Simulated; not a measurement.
**Run report: TiAl, single-point calculation**

TiAl (slab, 16 atoms in the cell), computed with DFT PBEsol, scalar-relativistic, plane waves, PAW, no spin polarisation.

The structure derives from an entry of the Crystallography Open Database. It belongs to a series of runs on one base structure; here: the slab alone at its places under the adsorbate. Figures and captions count atoms from 1; the log counts them from 0 in places.

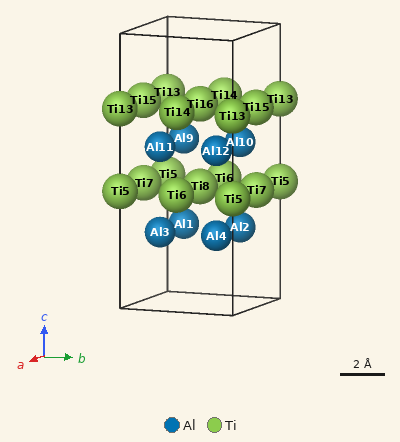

Figure 1. The structure as given in the input (spheres-only view of the cell of the calculation, with the vacuum cut short, seen slightly off an axis; atoms are numbered from 1 in the order of the input).

Results in brief:

- outcome: converged
- electrons treated: 120
- free energy: −23984.7963 eV
- work function, top face: 4.52 eV
- work function, bottom face: 4.42 eV
- Fermi energy: 0.770 eV
- gap on the k-point mesh: none (metallic)
- work function (upper face): 4.52 eV
- largest force (length of the vector): 0.613 eV/Å
- hardware: 2 threads of AMD EPYC (Zen 3), 32 GiB of memory available, shared host
- wall time: 16 s (CPU time 31 s)
- peak memory: 1.1 GiB

The input:
```yaml
crystal:
  lattice:
    - [5.6746, 0.0, 0.0]
    - [0.0, 5.6746, 0.0]
    - [0.0, 0.0, 24.3486500646]
  atoms:
    - { symbol: Al, position: [0.25, 0.25, 0.3490953288] }
    - { symbol: Al, position: [0.25, 0.75, 0.3490953288] }
    - { symbol: Al, position: [0.75, 0.25, 0.3490953288] }
    - { symbol: Al, position: [0.75, 0.75, 0.3490953288] }
    - { symbol: Ti, position: [0.0, 0.0, 0.4324490234] }
    - { symbol: Ti, position: [0.0, 0.5, 0.4324490234] }
    - { symbol: Ti, position: [0.5, 0.0, 0.4324490234] }
    - { symbol: Ti, position: [0.5, 0.5, 0.4324490234] }
    - { symbol: Al, position: [0.25, 0.25, 0.5135672127] }
    - { symbol: Al, position: [0.25, 0.75, 0.5137922992] }
    - { symbol: Al, position: [0.75, 0.25, 0.5137922992] }
    - { symbol: Al, position: [0.75, 0.75, 0.5129293088] }
    - { symbol: Ti, position: [-0.0030066755, -0.0030066755, 0.5918494874] }
    - { symbol: Ti, position: [-0.0030066755, 0.5030066755, 0.5918494874] }
    - { symbol: Ti, position: [0.5030066755, -0.0030066755, 0.5918494874] }
    - { symbol: Ti, position: [0.5030066755, 0.5030066755, 0.5918494874] }
basis:
  ecutwfc: 420.0
  fft_grid_basis: typed
kpoints:
  mp_grid: { grid: [5, 5, 1] }
hamiltonian:
  xc: pbesol
  pseudopotentials: { kind: paw }
scf:
  occupations: { method: gaussian, width: 0.1 }
output:
  forces: true
  eigenvalues: true
  write_density: true
  volumetric_format: npy
efield:
  axis: 3
  dipole_correction: true
  ramp_width: 0.04
```

Launch command:
```bash
dft run input.yaml --threads 2 --pin off --max-ram 4423MiB --backend cpu --events-out ev --progress --plain --runs-dir out
```

Output:
```
Engine: dft, x86_64-unknown-linux-gnu
Pseudopotentials: kind: paw
Pseudopotential: Al, paw, valence charge 3, recommended cutoff 420 eV (normal), Al.paw
Pseudopotential: Ti, paw, valence charge 12, recommended cutoff 420 eV (normal), Ti.paw
Functional definition: PBEsol
  exchange = pbesol_x
  correlation = pbesol_c
Crystal: 16 atoms, lattice volume = 784.053 Å³
Basis set: ecut = 420 eV, 15413 PW (Γ), exchange–correlation on 80×80×360 points (8 copies of the dense FFT grid, shifted against one another)
Bands: 76, of which v1, the nominal top of the filled ones, is band 60 counted from 1 (59 counted from 0)
Symmetry: 8 space group operations
Space group: P4mm (ITA 99), of the structure as read, at distance tolerance 9.2e-5 Å
k-points: 6 of 25
Non-local potential: Al, projectors of the file, l = 0: 2, l = 1: 2, l = 2: 1
Non-local potential: Ti, projectors of the file, l = 0: 3, l = 1: 2, l = 2: 3, l = 3: 1
PAW form: soft (Blöchl's): semilocal exchange-correlation on the pseudo side does not see the compensation charge
PAW frozen core: Al, regenerated for the run's functional, and the local potential with it (the file was generated under x = pbe(κ = 0.804, μ = 0.2195149727645171), c = pbe(β = 0.06672455060314922))
PAW frozen core: Ti, regenerated for the run's functional, and the local potential with it (the file was generated under x = pbe(κ = 0.804, μ = 0.2195149727645171), c = pbe(β = 0.06672455060314922))
PAW one-centre angular grid: Al, 110 points (default); XC on 64 Gauss nodes
PAW one-centre angular grid: Ti, 590 points (default); XC on 64 Gauss nodes
Initial density: superposition of atomic densities (neutral atoms: chi_scale 0, normalization atom), corrected by the library's trained network
Initial wavefunctions: pseudopotential atomic-orbital guess
Functional: x = pbesol(κ = 0.804, μ = 0.12345679012345678), c = pbesol(β = 0.046)
SCF iter   1: F=—  HF=-23984.937736 eV  |F-HF|=—  |Δ(HF+E_count)|=         —  Δρ=8.55e-3  dr2=5.05e0  ethr=1.77e-3  p=0.022 e·Å  D=5.02e-3 V/Å  ΔV_dip=-0.12 eV  dr2_dipole=7.36e-1  V_vac-E_F(+/−)=4.26/4.38 eV  ⟨swp⟩=8.2  Hψ=2122  notcnv=0
efield: sawtooth ramp at fractional position 0.9505 (placed from the atoms, in the widest stretch of the axis that holds none; the zero of the levels goes with the place), width 0.0400; the density the first Hamiltonian is built on has a dipole p = 0.022 e·Å; the dipole correction subtracts the counter field D = 5.02e-3 V/Å, which shifts the + side's vacuum level by -0.12 eV against the − side's; the planar-averaged density in the ramp window peaks in size at 7.4e-6 e/Å³
preconditioner: auto → LDOS  [metal: Δε(μ)=0.042 eV  Ē_g=3.542 eV  σ=0.100 eV  W_gap=0.23  n_scr=102 (ndim 8)  ℏωp=9.9 eV  f_vac=0.571  D(μ)=18.37/eV (n_scr^D=110)  β→1.0]
SCF iter   2: F=—  HF=-23984.860118 eV  |F-HF|=—  |Δ(HF+E_count)|=   7.76e-2  Δρ=6.94e-3  dr2=2.41e0  ethr=1.77e-3  p=-0.035 e·Å  D=-8.18e-3 V/Å  ΔV_dip=0.20 eV  dr2_dipole=1.59e-1  V_vac-E_F(+/−)=4.42/4.22 eV  ⟨swp⟩=3.0  Hψ=691  notcnv=0  defer=25
SCF iter   3: F=—  HF=-23984.792702 eV  |F-HF|=—  |Δ(HF+E_count)|=   6.74e-2  Δρ=1.01e-3  dr2=1.09e-1  ethr=1.77e-3  p=-0.007 e·Å  D=-1.58e-3 V/Å  ΔV_dip=0.04 eV  dr2_dipole=3.63e-2  V_vac-E_F(+/−)=4.40/4.36 eV  ⟨swp⟩=2.5  Hψ=506  notcnv=0  defer=25
SCF iter   4: F=—  HF=-23984.796683 eV  |F-HF|=—  |Δ(HF+E_count)|=   3.98e-3  Δρ=4.63e-4  dr2=9.16e-3  ethr=9.09e-5  p=-0.001 e·Å  D=-1.33e-4 V/Å  ΔV_dip=0.00 eV  dr2_dipole=2.37e-3  V_vac-E_F(+/−)=4.45/4.45 eV  ⟨swp⟩=2.2  Hψ=562  notcnv=0  defer=25
SCF iter   5: F=—  HF=-23984.796037 eV  |F-HF|=—  |Δ(HF+E_count)|=   6.46e-4  Δρ=1.59e-4  dr2=1.38e-3  ethr=7.63e-6  p=-0.007 e·Å  D=-1.68e-3 V/Å  ΔV_dip=0.04 eV  dr2_dipole=8.96e-4  V_vac-E_F(+/−)=4.47/4.43 eV  ⟨swp⟩=2.3  Hψ=592  notcnv=0  defer=25
SCF iter   6: F=—  HF=-23984.796311 eV  |F-HF|=—  |Δ(HF+E_count)|=   2.74e-4  Δρ=7.26e-5  dr2=1.18e-4  ethr=1.15e-6  p=-0.014 e·Å  D=-3.19e-3 V/Å  ΔV_dip=0.08 eV  dr2_dipole=1.25e-6  V_vac-E_F(+/−)=4.50/4.42 eV  ⟨swp⟩=2.0  Hψ=506  notcnv=0  defer=25
SCF iter   7: F=—  HF=-23984.796396 eV  |F-HF|=—  |Δ(HF+E_count)|=   8.45e-5  Δρ=3.83e-5  dr2=2.37e-5  ethr=9.85e-8  p=-0.016 e·Å  D=-3.79e-3 V/Å  ΔV_dip=0.09 eV  dr2_dipole=3.21e-8  V_vac-E_F(+/−)=4.51/4.42 eV  ⟨swp⟩=2.8  Hψ=596  notcnv=0  defer=25
SCF iter   8: F=—  HF=-23984.796266 eV  |F-HF|=—  |Δ(HF+E_count)|=   1.30e-4  Δρ=1.87e-5  dr2=3.80e-6  ethr=1.97e-8  p=-0.017 e·Å  D=-4.00e-3 V/Å  ΔV_dip=0.10 eV  dr2_dipole=6.47e-9  V_vac-E_F(+/−)=4.52/4.42 eV  ⟨swp⟩=3.0  Hψ=602  notcnv=0  defer=25
SCF iter   9: F=—  HF=-23984.796267 eV  |F-HF|=—  |Δ(HF+E_count)|=   1.79e-6  Δρ=7.66e-6  dr2=2.15e-6  ethr=3.17e-9  p=-0.018 e·Å  D=-4.06e-3 V/Å  ΔV_dip=0.10 eV  dr2_dipole=2.84e-7  V_vac-E_F(+/−)=4.52/4.42 eV  ⟨swp⟩=3.2  Hψ=691  notcnv=0  defer=25
SCF iter  10: F=-23984.796268 eV  HF=-23984.796268 eV  |F-HF|=4.22e-8  |Δ(HF+E_count)|=   5.89e-7  Δρ=2.75e-6  dr2=9.39e-8  ethr=8.33e-11  p=-0.018 e·Å  D=-4.11e-3 V/Å  ΔV_dip=0.10 eV  dr2_dipole=8.41e-10  V_vac-E_F(+/−)=4.52/4.42 eV  ⟨swp⟩=15.2  Hψ=2322  notcnv=0
SCF 1 converged in 10 iterations: F = -23984.796268 eV  dr2 = 9.39e-8
  greatest PAW one-centre occupation: 0.999 electrons in one spin orbital (limit 2), on the Ti atom at site 5 (counted from 0), in its partial waves of l = 0
```

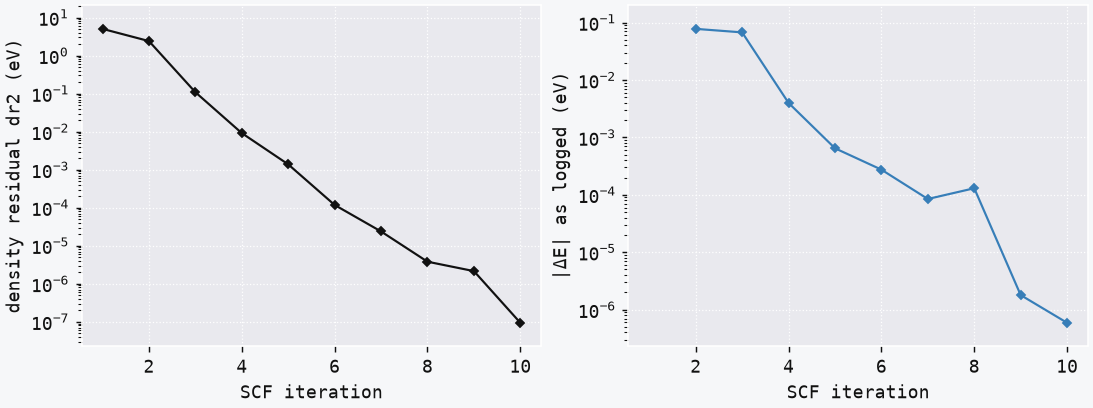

Figure 2. Convergence of the self-consistent field: density residual dr2 and size of the energy change against the SCF iteration. The residual falls at every step.

```
SCF converged after 10 iterations
Free energy (F): -23984.796268 eV
Harris-Foulkes:  -23984.796268 eV  (|F-HF|=4.22e-8)
Internal energy: -23984.674502 eV  (E = F + TS)
E sigma→0 (E₀):  -23984.735385 eV
Entropy (-TS):   -0.121766 eV (-7.610 meV/atom)
Fermi energy:    0.769936 eV
Dipole field:    D = -0.004087 V/Å  (p = -0.017709 e·Å, saw-weighted, corrected)
Work function:   Φ+ = 4.5228 eV   Φ− = 4.4233 eV
Levels:          The Fermi level and band energies are counted from a zero that moves with the ramp; work functions are not
--- Per-component energies (eV) ---
  E_band       = -2533.543214
  E_kinetic    = 2354.156430
  E_local      = -87500.970684  (includes V_loc(G=0)·N_el)
  E_nonlocal   = 167.490772
  E_hartree    = 42519.143900
  E_xc         = -1080.093990
  E_vxc        = -1193.715117  (∫ρ·V_xc dr)
  E_paw        = -11822.329957  (= ΣΔE_a)
  E_vpaw       = -1399.158098  (= ΣTr[D̂ρ^β])
  E_aug_tail   = 0.000922  (compensation charges beyond the density's cutoff)
  E_efield     = 0.000036  (sawtooth field / dipole correction)
  E_vefield    = 0.304683  (∫n·V_field dr)
  E_ewald      = 31376.659882
  E_core_change = 1.268187  (= ΣΔE_core)
  E_smearing   = -0.121766  (= −TS)
  E_closure    = -0.000000  (closes the sum)
  Σ components = -23984.796268   (vs F -23984.796268, Δ=0.00e0)
--- Forces (eV/Å), atoms counted from 1 ---
  atom   1  Al     0.00000000     0.00000000     0.50931476
  atom   2  Al    -0.00000000     0.00000000     0.51294736
  atom   3  Al     0.00000000     0.00000000     0.51294736
  atom   4  Al    -0.00000000     0.00000000     0.51402188
  atom   5  Ti     0.02132728     0.02132728    -0.61240913
  atom   6  Ti     0.02132728    -0.02132728    -0.61240913
  atom   7  Ti    -0.02132728     0.02132728    -0.61240913
  atom   8  Ti    -0.02132728    -0.02132728    -0.61240913
  atom   9  Al    -0.00000000     0.00000000     0.25883134
  atom  10  Al    -0.00000000     0.00000000     0.10434217
  atom  11  Al     0.00000000     0.00000000     0.10434217
  atom  12  Al    -0.00000000     0.00000000     0.21700866
  atom  13  Ti     0.10294821     0.10294821    -0.07106251
  atom  14  Ti     0.10294821    -0.10294821    -0.07106251
  atom  15  Ti    -0.10294821     0.10294821    -0.07106251
  atom  16  Ti    -0.10294821    -0.10294821    -0.07106251
  max |Σ_I F_I| component: 1.31e-4 eV/Å
--- Band table (eV; the first three rows and the last of 6) ---
  k-point 0: bands = ["-55.8743", "-55.8184", "-55.8184", "-55.7644", "-55.6217", "-55.5655", "-55.5655", "-55.5113", "-32.3994", "-32.3953", "-32.3800", "-32.3369", "-32.3369", "-32.3253", "-32.3253", "-32.2800", "-32.1579", "-32.1507", "-32.1496", "-32.0991", "-32.0991", "-32.0844", "-32.0844", "-32.0460", "-31.9383", "-31.9383", "-31.8980", "-31.8980", "-31.6864", "-31.6864", "-31.6457", "-31.6447", "-7.9255", "-6.9095", "-4.1558", "-4.1546", "-3.7195", "-3.4481", "-3.4474", "-3.4440", "-3.4440", "-2.3265", "-2.2704", "-2.2704", "-1.9186", "-1.6463", "-1.3345", "-1.3345", "-0.7129", "-0.7103", "-0.1514", "-0.1514", "-0.1310", "-0.1080", "-0.1080", "0.0249", "0.2871", "0.4076", "0.4076", "0.6740", "0.7611", "0.9744", "0.9787", "1.1582", "1.1605", "1.5529", "1.6113", "1.6113", "2.1907", "2.3266", "2.3266", "2.3478", "2.3478", "2.4451", "2.4451", "2.5333"]
  k-point 1: bands = ["-55.8691", "-55.8237", "-55.8134", "-55.7695", "-55.6164", "-55.5709", "-55.5604", "-55.5165", "-32.3920", "-32.3778", "-32.3521", "-32.3424", "-32.3306", "-32.3261", "-32.2917", "-32.2844", "-32.1523", "-32.1439", "-32.1070", "-32.1047", "-32.0941", "-32.0907", "-32.0511", "-32.0435", "-31.9824", "-31.9399", "-31.9345", "-31.9018", "-31.7319", "-31.6882", "-31.6825", "-31.6491", "-7.7377", "-6.7433", "-5.1572", "-4.4401", "-4.0174", "-3.5130", "-3.3121", "-3.2683", "-2.5260", "-2.1584", "-2.1382", "-1.8934", "-1.7450", "-1.5113", "-1.4978", "-1.1996", "-0.9856", "-0.7126", "-0.6229", "-0.2698", "-0.0835", "-0.0517", "0.1174", "0.1331", "0.1608", "0.3287", "0.6312", "0.7182", "0.7543", "0.8291", "0.9540", "1.0791", "1.2433", "1.4065", "1.4471", "1.6325", "2.2698", "2.2966", "2.3276", "2.3428", "2.3839", "2.4599", "2.5672", "2.5706"]
  k-point 2: bands = ["-55.8558", "-55.8371", "-55.8005", "-55.7824", "-55.6024", "-55.5850", "-55.5469", "-55.5301", "-32.3771", "-32.3634", "-32.3572", "-32.3447", "-32.3135", "-32.2968", "-32.2433", "-32.1880", "-32.1377", "-32.1276", "-32.1195", "-32.1072", "-32.0953", "-32.0808", "-32.0644", "-32.0469", "-31.9929", "-31.9353", "-31.9248", "-31.9115", "-31.8497", "-31.7996", "-31.6722", "-31.6595", "-7.1865", "-6.3054", "-6.2535", "-5.4658", "-3.6253", "-3.0602", "-2.9291", "-2.9267", "-2.7750", "-2.3822", "-2.0857", "-2.0838", "-1.7786", "-1.2819", "-1.2707", "-1.0123", "-0.8948", "-0.7950", "-0.6289", "-0.1462", "-0.0461", "-0.0200", "0.2526", "0.2599", "0.2909", "0.3323", "0.6197", "0.7690", "0.9121", "0.9756", "1.1011", "1.2138", "1.2343", "1.2996", "1.3721", "1.6098", "1.9653", "1.9980", "2.0388", "2.1280", "2.1318", "2.2569", "2.5321", "2.6643"]
  k-point 5: bands = ["-55.8375", "-55.8190", "-55.8190", "-55.8006", "-55.5833", "-55.5661", "-55.5661", "-55.5492", "-32.3491", "-32.3315", "-32.3314", "-32.3143", "-32.2254", "-32.2249", "-32.2115", "-32.2016", "-32.1181", "-32.1005", "-32.1005", "-32.0844", "-32.0835", "-32.0743", "-32.0634", "-32.0621", "-31.9739", "-31.9728", "-31.9616", "-31.9490", "-31.8388", "-31.8260", "-31.8172", "-31.8162", "-6.4775", "-5.6368", "-5.6347", "-5.6065", "-4.8495", "-4.8298", "-4.8284", "-4.0701", "-2.2355", "-1.5725", "-1.5708", "-1.2462", "-0.7307", "-0.4709", "-0.4668", "-0.4242", "-0.3698", "-0.3331", "-0.3319", "0.2705", "0.3236", "0.3319", "0.4992", "0.5919", "0.6098", "0.7187", "0.7308", "0.7471", "0.7676", "0.9237", "1.0279", "1.0341", "1.2367", "1.3144", "1.3212", "1.5936", "1.6786", "1.7964", "1.8088", "1.8925", "1.8943", "1.9311", "2.0350", "2.0445"]
```

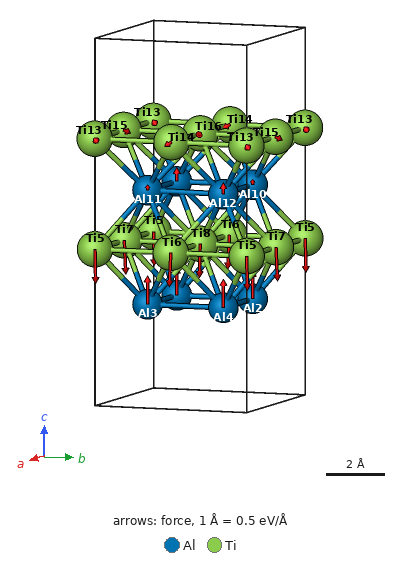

Figure 3. Forces on the atoms as red arrows (ball-and-stick view of the cell of the calculation, with the vacuum cut short, seen slightly off an axis; atoms are numbered from 1 in the order of the input). The largest act on Ti5, Ti6, Ti7, Ti8 (0.61 eV/Å); Al1, Al2, Al3, Al4 (0.51 eV/Å); Al9 (0.26 eV/Å); Al12 (0.22 eV/Å). The geometry is not a stationary point of this energy.

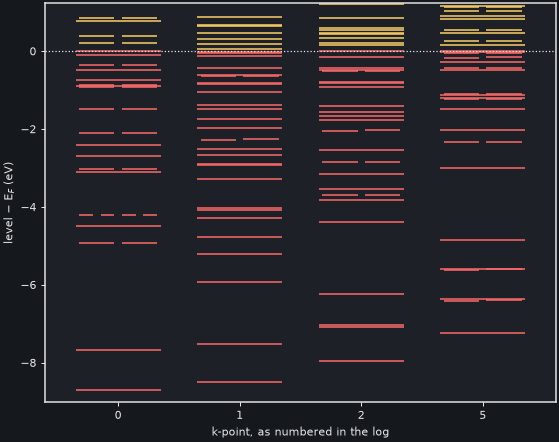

Figure 4. Kohn–Sham levels near the Fermi level (dotted) at the few k-points that the log prints; levels within 0.02 eV of each other stand side by side. The system is metallic on the full mesh.
